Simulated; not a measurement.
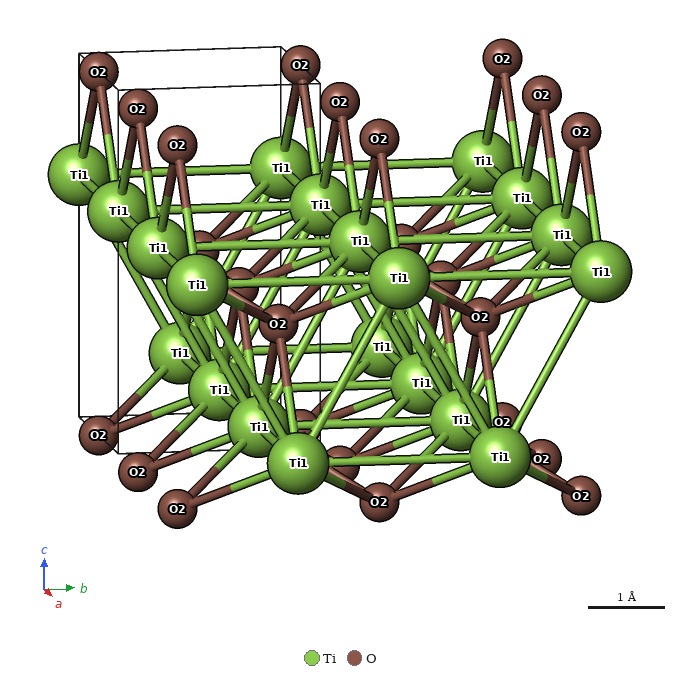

**Figure 1.** The structure (ball-and-stick view of the cell 2 times as large as that of the calculation, set on its symmetry axes, repeated 3 × 2 × 1, seen slightly off an axis; atoms are numbered from 1 in the order of the input). Near neighbours in the crystal (not all of them lie inside the picture): Ti has 6 O at 2.13 to 2.16 Å and 8 Ti at 2.72 to 2.83 Å; O has 6 Ti at 2.13 to 2.16 Å.

**TiO: single-point calculation**

The run: single-point calculation of TiO (Amm2, 2 atoms in the cell). Method and program: DFT PBE, scalar-relativistic, plane waves, PAW, PAW set soft_1, no spin polarisation.

The structure derives from an entry of the Crystallography Open Database. Figures and captions count atoms from 1; the log counts them from 0 in places.

**Log**
```
Engine: dft, aarch64-unknown-linux-gnu
Pseudopotentials: kind: paw
Pseudopotential: Ti, paw, valence charge 12, recommended cutoff 420 eV (normal), [file]
Pseudopotential: O, paw, valence charge 6, recommended cutoff 420 eV (normal), [file]
Functional definition: PBE
  parameter kappa = 0.804
  parameter beta = 0.06672455060314922
  exchange = pbe_x(kappa = kappa, mu = beta*pi^2/3)
  correlation = pbe_c(beta = beta)
Crystal: 2 atoms, lattice volume = 18.828 Å³
Basis set: ecut = 520 eV, 519 PW (Γ), exchange–correlation on 48×48×48 points (8 copies of the dense FFT grid, shifted against one another)
Bands: 13, of which v1, the nominal top of the filled ones, is band 9 counted from 1 (8 counted from 0)
Symmetry: 4 space group operations
Space group: Amm2 (ITA 38), of the structure as read, at distance tolerance 2.7e-5 Å
k-points: 819 of 5184 (time reversal used)
Non-local potential: Ti, projectors of the file, l = 0: 3, l = 1: 2, l = 2: 3, l = 3: 1
Non-local potential: O, projectors of the file, l = 0: 2, l = 1: 2, l = 2: 1
PAW form: soft (Blöchl's): semilocal exchange-correlation on the pseudo side does not see the compensation charge
PAW one-centre angular grid: Ti, 590 points (default); XC on 64 Gauss nodes
PAW one-centre angular grid: O, 110 points (default); XC on 64 Gauss nodes
Initial density: superposition of atomic densities (chi_scale 0.1, normalization cell, long waves kept (reshape's long-wave potential 0.00 eV rms))
Initial wavefunctions: pseudopotential atomic-orbital guess
Functional: x = pbe(κ = 0.804, μ = 0.2195149727645171), c = pbe(β = 0.06672455060314922)
SCF iter   1: F=—  HF=-3070.033610 eV  |F-HF|=—  |Δ(HF+E_count)|=         —  Δρ=1.26e-1  dr2=2.97e0  ethr=3.10e-3  ⟨swp⟩=4.9  Hψ=51946  notcnv=0
preconditioner: auto → none  [metal: Δε(μ)=0.084 eV  Ē_g=9.679 eV  σ=0.150 eV  W_gap=0.31  n_scr=8 (ndim 8)  ℏωp=27.1 eV  f_vac=0.000  D(μ)=0.08/eV (n_scr^D=0)  sad-step TF]
SCF iter   2: F=—  HF=-3069.783366 eV  |F-HF|=—  |Δ(HF+E_count)|=   2.50e-1  Δρ=7.97e-2  dr2=1.37e0  ethr=3.10e-3  ⟨swp⟩=2.0  Hψ=20348  notcnv=0
SCF iter   3: F=—  HF=-3069.518098 eV  |F-HF|=—  |Δ(HF+E_count)|=   2.65e-1  Δρ=1.42e-2  dr2=4.43e-2  ethr=3.10e-3  ⟨swp⟩=2.0  Hψ=17271  notcnv=0
SCF iter   4: F=—  HF=-3069.508796 eV  |F-HF|=—  |Δ(HF+E_count)|=   9.30e-3  Δρ=4.31e-3  dr2=2.42e-3  ethr=2.46e-4  ⟨swp⟩=2.1  Hψ=19615  notcnv=0
SCF iter   5: F=—  HF=-3069.508093 eV  |F-HF|=—  |Δ(HF+E_count)|=   7.03e-4  Δρ=8.91e-4  dr2=7.31e-5  ethr=1.34e-5  ⟨swp⟩=2.0  Hψ=18018  notcnv=0
SCF iter   6: F=—  HF=-3069.508098 eV  |F-HF|=—  |Δ(HF+E_count)|=   5.57e-6  Δρ=1.27e-4  dr2=1.57e-6  ethr=4.06e-7  ⟨swp⟩=2.0  Hψ=17200  notcnv=0
SCF iter   7: F=-3069.508099 eV  HF=-3069.508099 eV  |F-HF|=8.06e-9  |Δ(HF+E_count)|=   1.47e-7  Δρ=2.16e-5  dr2=4.71e-8  ethr=5.56e-10  ⟨swp⟩=9.1  Hψ=71438  notcnv=0
SCF 1 converged in 7 iterations: F = -3069.508099 eV  dr2 = 4.71e-8
  greatest PAW one-centre occupation: 0.999 electrons in one spin orbital (limit 2), on the Ti atom at site 0 (counted from 0), in its partial waves of l = 0
```

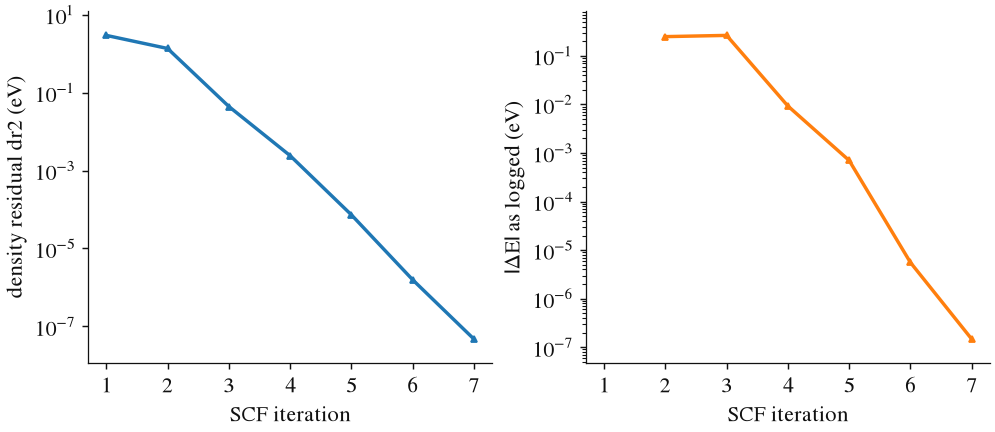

**Figure 2.** Convergence of the self-consistent field: density residual dr2 and size of the energy change against the SCF iteration. The residual falls at every step.

```
SCF converged after 7 iterations
Free energy (F): -3069.508099 eV
Harris-Foulkes:  -3069.508099 eV  (|F-HF|=8.06e-9)
Internal energy: -3069.507691 eV  (E = F + TS)
E sigma→0 (E₀):  -3069.507895 eV
Entropy (-TS):   -0.000408 eV (-0.204 meV/atom)
Fermi energy:    17.383412 eV
--- Per-component energies (eV) ---
  E_band       = -91.270236
  E_kinetic    = 454.034095
  E_local      = -939.028179  (includes V_loc(G=0)·N_el)
  E_nonlocal   = 114.170610
  E_hartree    = 368.165264
  E_xc         = -189.527630
  E_vxc        = -239.380585  (∫ρ·V_xc dr)
  E_paw        = -1205.330537  (= ΣΔE_a)
  E_vpaw       = -217.397658  (= ΣTr[D̂ρ^β])
  E_aug_tail   = 0.000186  (compensation charges beyond the density's cutoff)
  E_ewald      = -1671.991499
  E_smearing   = -0.000408  (= −TS)
  E_closure    = 0.000000  (closes the sum)
  Σ components = -3069.508099   (vs F -3069.508099, Δ=0.00e0)
--- Forces (eV/Å), atoms counted from 1 ---
  atom   1  Ti    -0.00000000     0.02712316     0.00000000
  atom   2  O      0.00000000    -0.02712672     0.00000000
  max |Σ_I F_I| component: 3.56e-6 eV/Å
--- Stress (GPa, compression-positive) ---
       18.739599       0.000000       0.000000
        0.000000       4.430957       0.000000
        0.000000       0.000000       4.534707
  P = ⅓ Tr σ = 9.2351 GPa (92.351 kbar)
--- Band table (eV; the first three rows and the last of 819) ---
  k-point 0: bands = ["-40.2447", "-16.4450", "-16.0547", "-15.9790", "-4.5826", "11.7057", "11.8939", "12.0148", "14.4102", "18.9391", "19.3166", "19.4192", "19.6268"]
  k-point 1: bands = ["-40.2420", "-16.4743", "-16.0528", "-15.9771", "-4.5352", "11.6174", "11.7375", "12.0273", "14.6414", "18.7617", "19.1082", "19.5435", "19.7369"]
  k-point 2: bands = ["-40.2344", "-16.5567", "-16.0473", "-15.9717", "-4.3997", "11.0246", "11.7780", "12.0627", "15.1674", "18.4157", "18.7633", "19.8491", "19.9384"]
  k-point 818: bands = ["-40.0155", "-16.8185", "-16.7025", "-16.3127", "-3.3264", "9.0867", "9.5032", "11.0677", "16.7188", "19.3288", "19.9821", "20.8468", "21.1961"]
```

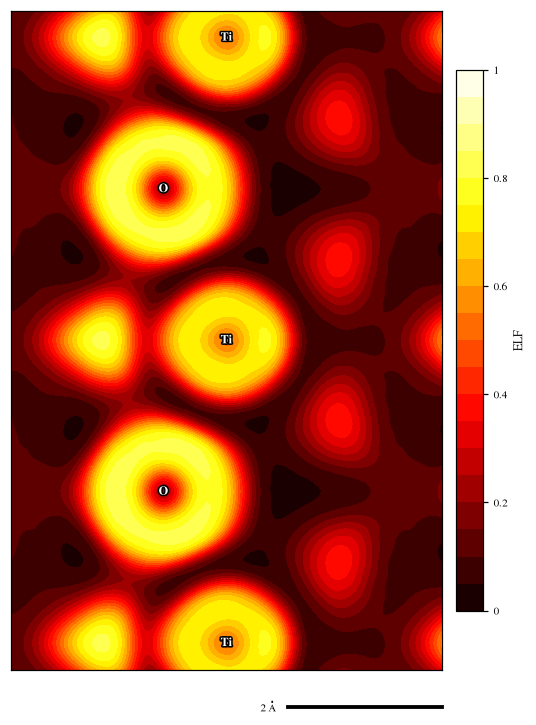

**Figure 3.** ELF on the (110) plane of the conventional cell. Ti–O (2.13 Å): the ELF is about 0.10 at the midpoint. The strong features right at Ti lie inside the PAW spheres (semicore, d or f shells) and say nothing about bonding. In a PAW calculation such maps are meaningful between the atoms, not at the nuclei.

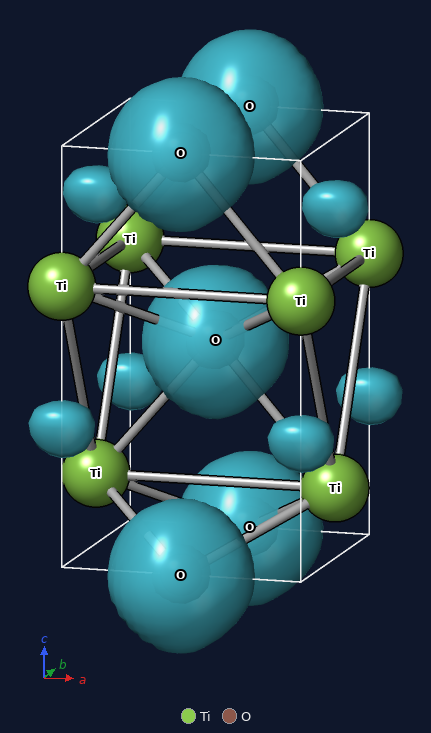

**Figure 4.** Isosurface of the ELF at 0.65 (cyan), seen slightly off an axis. Core shells and regions of very low density are left out. Sticks mark near contacts. The outline is the cell set on symmetry axes. Profiles from the grid: Ti–O (2.13 Å): the ELF is about 0.10 at the midpoint. Ti–Ti (2.72 Å): the ELF is about 0.25 at the midpoint.

This output came from the following input.

**Input file**
```yaml
crystal:
  lattice:
    - [2.7196766717, 0.0, 0.0]
    - [-1.3598383359, 2.4450421341, 0.0]
    - [0.0, 0.0, 2.8314363807]
  atoms:
    - { symbol: Ti, position: [0.6666666667, 0.3333333333, 0.0] }
    - { symbol: O, position: [0.0, 0.0, 0.5] }
basis:
  ecutwfc: 520.0
kpoints:
  mp_grid: { grid: [18, 18, 16] }
hamiltonian:
  xc: pbe
  pseudopotentials: { kind: paw, paw: { folder: soft_1 } }
scf:
  occupations: { method: gaussian, width: 0.15 }
output:
  forces: true
  stress: true
  eigenvalues: true
  write_density: true
  write_potential: true
  elf: true
  volumetric_format: npy
```

Run as:
```bash
dft run input.yaml --threads 1 --pin off --max-ram 2048MiB --backend cpu --events-out ev --progress --plain --runs-dir out
```

**Summary**

| quantity | value |
| --- | --- |
| outcome | converged |
| space group (tolerance 0.01 Å) | Amm2 (38) |
| electrons treated | 18 |
| free energy | −3069.5081 eV |
| Fermi energy | 17.383 eV |
| gap on the k-point mesh | 0.14 eV |
| pressure | 9.24 GPa |
| largest force (length of the vector) | 0.027 eV/Å |
| hardware | 1 thread of Arm Neoverse V1, 24 GiB of memory available, shared host |
| wall time | 39 s |
| peak memory | 0.58 GiB |
